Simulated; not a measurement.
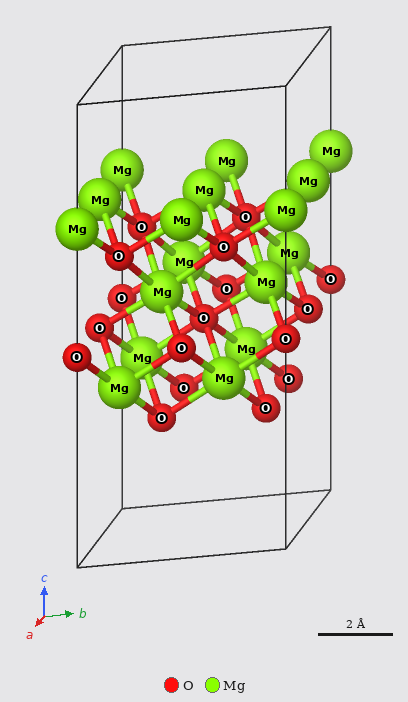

Figure 1. The structure (ball-and-stick view of the cell of the calculation, with the vacuum cut short, seen slightly off an axis). An atom can appear more than once, as a periodic image. Near neighbours in the periodic cell (some may lie outside the picture): O has 3 Mg at 2.10 Å; Mg has 6 O at 2.05 to 2.19 Å; O has 6 Mg at 2.05 to 2.19 Å; Mg has 3 O at 2.06 Å.

# Single-point calculation, with input and output: MgO (part 1 of 2)

The run: single-point calculation of MgO (slab, 24 atoms in the cell). Method and program: DFT PBE+D3(BJ), scalar-relativistic, plane waves, PAW, PAW set soft_1, no spin polarisation.

The structure derives from an entry of the Crystallography Open Database. Figures and captions count atoms from 1; the log counts them from 0 in places.

### Log
```
Engine: dft, x86_64-unknown-linux-gnu
Pseudopotentials: kind: paw
Pseudopotential: O, paw, valence charge 6, recommended cutoff 420 eV (normal), [file]
Pseudopotential: Mg, paw, valence charge 10, recommended cutoff 420 eV (normal), [file]
Functional definition: PBE
  parameter kappa = 0.804
  parameter beta = 0.06672455060314922
  exchange = pbe_x(kappa = kappa, mu = beta*pi^2/3)
  correlation = pbe_c(beta = beta)
Crystal: 24 atoms, lattice volume = 766.741 Å³
Basis set: ecut = 420 eV, 14903 PW (Γ), exchange–correlation on 80×80×360 points (8 copies of the dense FFT grid, shifted against one another)
Bands: 120, of which v1, the nominal top of the filled ones, is band 96 counted from 1 (95 counted from 0)
Symmetry: 24 space group operations
Space group: P3m1 (ITA 156), of the structure as read, at distance tolerance 9.2e-5 Å
k-points: 7 of 36 (time reversal used)
Non-local potential: O, projectors of the file, l = 0: 2, l = 1: 2, l = 2: 1
Non-local potential: Mg, projectors of the file, l = 0: 3, l = 1: 2, l = 2: 1
PAW form: soft (Blöchl's): semilocal exchange-correlation on the pseudo side does not see the compensation charge
PAW one-centre angular grid: O, 110 points (default); XC on 64 Gauss nodes
PAW one-centre angular grid: Mg, 110 points (default); XC on 64 Gauss nodes
Initial density: superposition of atomic densities (neutral atoms: chi_scale 0, normalization atom)
Initial wavefunctions: pseudopotential atomic-orbital guess
Functional: x = pbe(κ = 0.804, μ = 0.2195149727645171), c = pbe(β = 0.06672455060314922)
SCF iter   1: F=—  HF=-29945.571186 eV  |F-HF|=—  |Δ(HF+E_count)|=         —  Δρ=1.00e-1  dr2=2.54e2  ethr=3.10e-3  p=0.000 e·Å  D=2.74e-6 V/Å  ΔV_dip=-0.00 eV  dr2_dipole=7.87e1  V_vac-E_F(+/−)=9.27/9.27 eV  ⟨swp⟩=10.1  Hψ=4217  notcnv=0  defer=78
efield: sawtooth ramp at fractional position 0.7610 (placed from the atoms, in the widest stretch of the axis that holds none; the zero of the levels goes with the place), width 0.0400; the density the first Hamiltonian is built on has a dipole p = 0.000 e·Å; the dipole correction subtracts the counter field D = 2.74e-6 V/Å, which shifts the + side's vacuum level by -0.00 eV against the − side's; the planar-averaged density in the ramp window peaks in size at 1.1e-5 e/Å³
preconditioner: auto → Resta (q_TF=auto, 2.166 Å⁻¹)  ε∞=1.7  [insulator: Δε(μ)=3.137 eV  Ē_g=15.847 eV  σ=0.050 eV  W_gap=1.00  n_scr=124 (ndim 8)  ℏωp=13.1 eV  f_vac=0.622  D(μ)=0.00/eV (n_scr^D=0)  ε∞_Penn≈1.7  vacuum switching on, ρ_ref=1.8e-2 e/Å³]
SCF iter   2: F=—  HF=-31062.986618 eV  |F-HF|=—  |Δ(HF+E_count)|=    1.12e3  Δρ=4.13e-1  dr2=3.02e4  ethr=3.10e-3  p=8.087 e·Å  D=1.91e0 V/Å  ΔV_dip=-47.71 eV  dr2_dipole=2.57e4  V_vac-E_F(+/−)=-10.00/37.70 eV  ⟨swp⟩=36.9  Hψ=17522  notcnv=0  defer=132  recentre
preconditioner: auto → LDOS  [insulator: Δε(μ)=0.062 eV  Ē_g=22.186 eV  σ=0.050 eV  W_gap=0.57  n_scr=124 (ndim 8)  ℏωp=14.7 eV  f_vac=0.640  D(μ)=6.72/eV (n_scr^D=28)  ε∞_Penn≈1.4  β→1.0]
SCF iter   3: F=—  HF=-29936.360265 eV  |F-HF|=—  |Δ(HF+E_count)|=    1.13e3  Δρ=8.35e-2  dr2=2.24e2  ethr=3.10e-3  p=0.126 e·Å  D=2.98e-2 V/Å  ΔV_dip=-0.75 eV  dr2_dipole=7.49e1  V_vac-E_F(+/−)=8.78/9.51 eV  ⟨swp⟩=17.6  Hψ=9496  notcnv=0  defer=111
SCF iter   4: F=—  HF=-29922.434938 eV  |F-HF|=—  |Δ(HF+E_count)|=    1.39e1  Δρ=6.29e-2  dr2=5.65e1  ethr=3.10e-3  p=0.230 e·Å  D=5.43e-2 V/Å  ΔV_dip=-1.36 eV  dr2_dipole=1.28e1  V_vac-E_F(+/−)=9.28/10.66 eV  ⟨swp⟩=8.7  Hψ=1855  notcnv=0  defer=119
SCF iter   5: F=—  HF=-29927.752434 eV  |F-HF|=—  |Δ(HF+E_count)|=    5.32e0  Δρ=8.31e-2  dr2=4.25e2  ethr=3.10e-3  p=0.555 e·Å  D=1.31e-1 V/Å  ΔV_dip=-3.27 eV  dr2_dipole=1.39e2  V_vac-E_F(+/−)=7.36/10.67 eV  ⟨swp⟩=10.6  Hψ=2422  notcnv=0  defer=108  recentre
SCF iter   6: F=—  HF=-29933.068243 eV  |F-HF|=—  |Δ(HF+E_count)|=    5.32e0  Δρ=4.99e-2  dr2=2.00e2  ethr=3.10e-3  p=-0.024 e·Å  D=-5.74e-3 V/Å  ΔV_dip=0.14 eV  dr2_dipole=7.66e1  V_vac-E_F(+/−)=8.13/7.97 eV  ⟨swp⟩=9.9  Hψ=2645  notcnv=0  defer=129
SCF iter   7: F=—  HF=-29961.232377 eV  |F-HF|=—  |Δ(HF+E_count)|=    2.82e1  Δρ=5.54e-2  dr2=2.93e2  ethr=3.10e-3  p=-0.649 e·Å  D=-1.53e-1 V/Å  ΔV_dip=3.83 eV  dr2_dipole=1.08e2  V_vac-E_F(+/−)=4.74/0.88 eV  ⟨swp⟩=15.1  Hψ=4266  notcnv=0  defer=128
SCF iter   8: F=—  HF=-29936.347164 eV  |F-HF|=—  |Δ(HF+E_count)|=    2.49e1  Δρ=5.15e-2  dr2=2.09e2  ethr=3.10e-3  p=-0.199 e·Å  D=-4.69e-2 V/Å  ΔV_dip=1.17 eV  dr2_dipole=8.14e1  V_vac-E_F(+/−)=7.07/5.90 eV  ⟨swp⟩=8.3  Hψ=1931  notcnv=0  defer=127
SCF iter   9: F=—  HF=-29914.318409 eV  |F-HF|=—  |Δ(HF+E_count)|=    2.20e1  Δρ=2.12e-2  dr2=3.93e1  ethr=3.10e-3  p=0.178 e·Å  D=4.19e-2 V/Å  ΔV_dip=-1.05 eV  dr2_dipole=1.81e1  V_vac-E_F(+/−)=8.58/9.67 eV  ⟨swp⟩=6.0  Hψ=2199  notcnv=0  defer=128
SCF iter  10: F=—  HF=-29925.258015 eV  |F-HF|=—  |Δ(HF+E_count)|=    1.09e1  Δρ=4.70e-2  dr2=1.79e2  ethr=3.10e-3  p=0.164 e·Å  D=3.87e-2 V/Å  ΔV_dip=-0.97 eV  dr2_dipole=7.15e1  V_vac-E_F(+/−)=7.69/8.67 eV  ⟨swp⟩=5.1  Hψ=1284  notcnv=0  defer=133  recentre
SCF iter  11: F=—  HF=-29922.811789 eV  |F-HF|=—  |Δ(HF+E_count)|=    2.45e0  Δρ=4.70e-2  dr2=1.75e2  ethr=3.10e-3  p=0.507 e·Å  D=1.20e-1 V/Å  ΔV_dip=-2.99 eV  dr2_dipole=6.78e1  V_vac-E_F(+/−)=6.43/9.43 eV  ⟨swp⟩=3.9  Hψ=1021  notcnv=0  defer=133
SCF iter  12: F=—  HF=-29920.158490 eV  |F-HF|=—  |Δ(HF+E_count)|=    2.65e0  Δρ=4.62e-2  dr2=1.68e2  ethr=3.10e-3  p=0.870 e·Å  D=2.05e-1 V/Å  ΔV_dip=-5.13 eV  dr2_dipole=6.31e1  V_vac-E_F(+/−)=4.96/10.09 eV  ⟨swp⟩=4.6  Hψ=882  notcnv=0  defer=133
SCF iter  13: F=—  HF=-29916.206445 eV  |F-HF|=—  |Δ(HF+E_count)|=    3.95e0  Δρ=3.85e-2  dr2=9.66e1  ethr=3.10e-3  p=0.728 e·Å  D=1.72e-1 V/Å  ΔV_dip=-4.29 eV  dr2_dipole=3.61e1  V_vac-E_F(+/−)=5.82/10.14 eV  ⟨swp⟩=3.3  Hψ=1231  notcnv=0  defer=132
SCF iter  14: F=—  HF=-29917.199753 eV  |F-HF|=—  |Δ(HF+E_count)|=   9.93e-1  Δρ=4.67e-2  dr2=1.78e2  ethr=3.10e-3  p=1.148 e·Å  D=2.71e-1 V/Å  ΔV_dip=-6.77 eV  dr2_dipole=7.11e1  V_vac-E_F(+/−)=4.03/10.84 eV  ⟨swp⟩=4.1  Hψ=1218  notcnv=0  defer=130
SCF iter  15: F=—  HF=-29913.197303 eV  |F-HF|=—  |Δ(HF+E_count)|=    4.00e0  Δρ=1.28e-2  dr2=6.46e0  ethr=3.10e-3  p=0.863 e·Å  D=2.04e-1 V/Å  ΔV_dip=-5.09 eV  dr2_dipole=2.22e0  V_vac-E_F(+/−)=5.24/10.35 eV  ⟨swp⟩=7.9  Hψ=1617  notcnv=0  defer=116
SCF iter  16: F=—  HF=-29917.648428 eV  |F-HF|=—  |Δ(HF+E_count)|=    4.45e0  Δρ=5.08e-2  dr2=1.83e2  ethr=3.10e-3  p=1.331 e·Å  D=3.14e-1 V/Å  ΔV_dip=-7.85 eV  dr2_dipole=7.46e1  V_vac-E_F(+/−)=2.57/10.43 eV  ⟨swp⟩=5.6  Hψ=1320  notcnv=0  defer=114  recentre
SCF iter  17: F=—  HF=-29913.471380 eV  |F-HF|=—  |Δ(HF+E_count)|=    4.18e0  Δρ=1.88e-2  dr2=2.58e1  ethr=3.10e-3  p=1.034 e·Å  D=2.44e-1 V/Å  ΔV_dip=-6.10 eV  dr2_dipole=1.03e1  V_vac-E_F(+/−)=4.08/10.18 eV  ⟨swp⟩=6.1  Hψ=1513  notcnv=0  defer=108
SCF iter  18: F=—  HF=-29913.107942 eV  |F-HF|=—  |Δ(HF+E_count)|=   3.63e-1  Δρ=3.21e-3  dr2=1.24e0  ethr=3.10e-3  p=0.923 e·Å  D=2.18e-1 V/Å  ΔV_dip=-5.44 eV  dr2_dipole=4.84e-1  V_vac-E_F(+/−)=4.61/10.05 eV  ⟨swp⟩=4.6  Hψ=1191  notcnv=0  defer=119
SCF iter  19: F=—  HF=-29913.063163 eV  |F-HF|=—  |Δ(HF+E_count)|=   4.48e-2  Δρ=1.66e-3  dr2=4.92e-2  ethr=6.47e-4  p=0.948 e·Å  D=2.24e-1 V/Å  ΔV_dip=-5.59 eV  dr2_dipole=1.29e-2  V_vac-E_F(+/−)=4.46/10.05 eV  ⟨swp⟩=2.7  Hψ=1151  notcnv=0  defer=125
SCF iter  20: F=—  HF=-29913.062896 eV  |F-HF|=—  |Δ(HF+E_count)|=   2.66e-4  Δρ=1.30e-3  dr2=3.98e-2  ethr=2.56e-5  p=0.954 e·Å  D=2.25e-1 V/Å  ΔV_dip=-5.63 eV  dr2_dipole=1.35e-2  V_vac-E_F(+/−)=4.42/10.05 eV  ⟨swp⟩=3.9  Hψ=1144  notcnv=0  defer=119
SCF iter  21: F=—  HF=-29913.064164 eV  |F-HF|=—  |Δ(HF+E_count)|=   1.27e-3  Δρ=9.82e-4  dr2=3.76e-2  ethr=2.07e-5  p=0.957 e·Å  D=2.26e-1 V/Å  ΔV_dip=-5.64 eV  dr2_dipole=1.42e-2  V_vac-E_F(+/−)=4.41/10.05 eV  ⟨swp⟩=2.9  Hψ=835  notcnv=0  defer=115
SCF iter  22: F=—  HF=-29913.062833 eV  |F-HF|=—  |Δ(HF+E_count)|=   1.33e-3  Δρ=7.52e-4  dr2=3.05e-2  ethr=1.96e-5  p=0.953 e·Å  D=2.25e-1 V/Å  ΔV_dip=-5.62 eV  dr2_dipole=1.20e-2  V_vac-E_F(+/−)=4.44/10.06 eV  ⟨swp⟩=3.3  Hψ=951  notcnv=0  defer=114
SCF iter  23: F=—  HF=-29913.060861 eV  |F-HF|=—  |Δ(HF+E_count)|=   1.97e-3  Δρ=4.52e-4  dr2=1.22e-2  ethr=1.59e-5  p=0.947 e·Å  D=2.23e-1 V/Å  ΔV_dip=-5.59 eV  dr2_dipole=4.95e-3  V_vac-E_F(+/−)=4.48/10.07 eV  ⟨swp⟩=2.0  Hψ=868  notcnv=0  defer=114
SCF iter  24: F=—  HF=-29913.062366 eV  |F-HF|=—  |Δ(HF+E_count)|=   1.50e-3  Δρ=1.29e-3  dr2=1.21e-1  ethr=6.34e-6  p=0.934 e·Å  D=2.21e-1 V/Å  ΔV_dip=-5.51 eV  dr2_dipole=4.81e-2  V_vac-E_F(+/−)=4.55/10.06 eV  ⟨swp⟩=2.3  Hψ=915  notcnv=0  defer=114  recentre
SCF iter  25: F=—  HF=-29913.060456 eV  |F-HF|=—  |Δ(HF+E_count)|=   1.91e-3  Δρ=2.10e-4  dr2=3.00e-3  ethr=6.34e-6  p=0.940 e·Å  D=2.22e-1 V/Å  ΔV_dip=-5.54 eV  dr2_dipole=1.18e-3  V_vac-E_F(+/−)=4.52/10.07 eV  ⟨swp⟩=1.0  Hψ=725  notcnv=0  defer=113
SCF iter  26: F=—  HF=-29913.060485 eV  |F-HF|=—  |Δ(HF+E_count)|=   2.87e-5  Δρ=2.24e-4  dr2=3.85e-3  ethr=1.56e-6  p=0.939 e·Å  D=2.22e-1 V/Å  ΔV_dip=-5.54 eV  dr2_dipole=1.56e-3  V_vac-E_F(+/−)=4.53/10.07 eV  ⟨swp⟩=1.4  Hψ=775  notcnv=0  defer=113
SCF iter  27: F=—  HF=-29913.060414 eV  |F-HF|=—  |Δ(HF+E_count)|=   7.11e-5  Δρ=9.88e-5  dr2=7.79e-4  ethr=1.56e-6  p=0.940 e·Å  D=2.22e-1 V/Å  ΔV_dip=-5.54 eV  dr2_dipole=3.17e-4  V_vac-E_F(+/−)=4.52/10.07 eV  ⟨swp⟩=1.4  Hψ=782  notcnv=0  defer=113
SCF iter  28: F=—  HF=-29913.060391 eV  |F-HF|=—  |Δ(HF+E_count)|=   2.31e-5  Δρ=2.75e-5  dr2=5.81e-5  ethr=4.06e-7  p=0.941 e·Å  D=2.22e-1 V/Å  ΔV_dip=-5.55 eV  dr2_dipole=2.37e-5  V_vac-E_F(+/−)=4.52/10.07 eV  ⟨swp⟩=1.6  Hψ=768  notcnv=0  defer=113
SCF iter  29: F=—  HF=-29913.060569 eV  |F-HF|=—  |Δ(HF+E_count)|=   1.78e-4  Δρ=4.80e-6  dr2=1.28e-6  ethr=3.03e-8  p=0.941 e·Å  D=2.22e-1 V/Å  ΔV_dip=-5.55 eV  dr2_dipole=5.14e-7  V_vac-E_F(+/−)=4.52/10.07 eV  ⟨swp⟩=1.9  Hψ=1009  notcnv=0  defer=113
SCF iter  30: F=—  HF=-29913.060569 eV  |F-HF|=—  |Δ(HF+E_count)|=   1.22e-7  Δρ=6.37e-6  dr2=3.07e-6  ethr=6.66e-10  p=0.941 e·Å  D=2.22e-1 V/Å  ΔV_dip=-5.55 eV  dr2_dipole=1.24e-6  V_vac-E_F(+/−)=4.52/10.07 eV  ⟨swp⟩=2.1  Hψ=976  notcnv=0  defer=113
SCF iter  31: F=-29913.060569 eV  HF=-29913.060569 eV  |F-HF|=5.53e-10  |Δ(HF+E_count)|=   6.97e-8  Δρ=5.08e-7  dr2=7.42e-9  ethr=5.21e-11  p=0.941 e·Å  D=2.22e-1 V/Å  ΔV_dip=-5.55 eV  dr2_dipole=2.35e-9  V_vac-E_F(+/−)=4.52/10.07 eV  ⟨swp⟩=33.7  Hψ=8116  notcnv=0
SCF 1 converged in 31 iterations: F = -29913.060569 eV  dr2 = 7.42e-9
  greatest PAW one-centre occupation: 1.000 electrons in one spin orbital (limit 2), on the Mg atom at site 15 (counted from 0), in its partial waves of l = 0
```

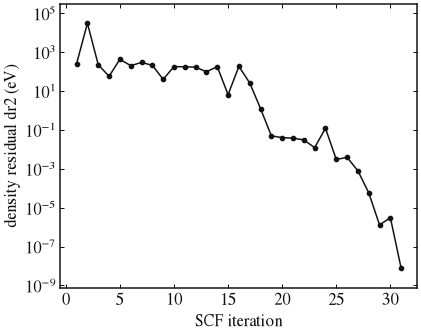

Figure 2. Convergence of the self-consistent field: density residual dr2 against the SCF iteration. The residual falls unevenly and jumps up by a factor of two or more 6 times on the way down.

```
SCF converged after 31 iterations
Free energy (F): -29913.060569 eV
Harris-Foulkes:  -29913.060569 eV  (|F-HF|=5.53e-10)
Internal energy: -29913.043673 eV  (E = F + TS)
E sigma→0 (E₀):  -29913.052121 eV
Entropy (-TS):   -0.016896 eV (-0.704 meV/atom)
Fermi energy:    -2.109282 eV
Dipole field:    D = 0.222021 V/Å  (p = 0.940764 e·Å, saw-weighted, corrected)
Work function:   Φ+ = 4.5191 eV   Φ− = 10.0685 eV
Levels:          The Fermi level and band energies are counted from a zero that moves with the ramp; work functions are not
--- Per-component energies (eV) ---
  E_band       = -5853.637033
  E_kinetic    = 2887.888656
  E_local      = -249286.325676  (includes V_loc(G=0)·N_el)
  E_nonlocal   = 2966.194379
  E_hartree    = 120067.097846
  E_xc         = -1191.146996
  E_vxc        = -1524.801836  (∫ρ·V_xc dr)
  E_paw        = -5555.178531  (= ΣΔE_a)
  E_vpaw       = -1024.738029  (= ΣTr[D̂ρ^β])
  E_aug_tail   = 0.008150  (compensation charges beyond the density's cutoff)
  E_efield     = 0.104435  (sawtooth field / dipole correction)
  E_vefield    = -6.053974  (∫n·V_field dr)
  E_ewald      = 100203.304664
  E_disp       = -4.990598  (pairwise vdW)
  E_smearing   = -0.016896  (= −TS)
  E_closure    = -0.000000  (closes the sum)
  Σ components = -29913.060569   (vs F -29913.060569, Δ=0.00e0)
```

Cost: a run of the PBE+D3(BJ) single point behind this (24 atoms in its input) took 3.1 min (wall time) on 2 threads of Arm Neoverse N1, with a peak memory of 1.3 GiB. Launch command: `dft run input.yaml --threads 2 --pin off --max-ram 6144MiB --backend cpu --events-out ev --progress --plain --runs-dir out`. The host was shared, so the time is rough. The program was a development build.
